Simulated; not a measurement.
# Structure of EuAs₃

EuAs₃, monoclinic, space group C2/m (No. 12), with a = 9.369 Å, b = 7.625 Å, c = 5.756 Å and β = 112.0°. The picture shows the structure after relaxing cell and atoms with r²SCAN.

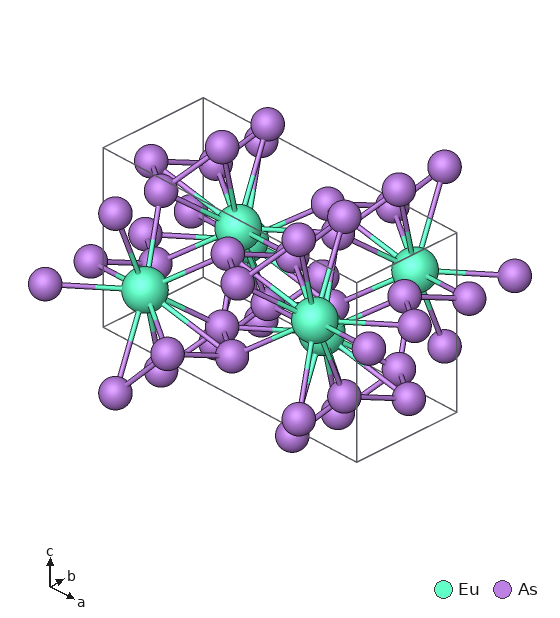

The frame is the conventional cell. Atoms beyond the cell are drawn where they complete the neighbours of those inside.

Each Eu has ten As neighbours, 3.06–3.51 Å away. Taken together, the bonds run through the whole crystal in three dimensions.

The conventional cell holds 4 formula units in 381.3 Å³, which makes a density of 6.56 g/cm³.

Measured cost: 9.1 min on 4 threads of Arm Neoverse V2, shared host (cell relaxation, r2SCAN, spin-polarised, EuAs3, 8 atoms, k-mesh 7×7×7, cutoff 500 eV).
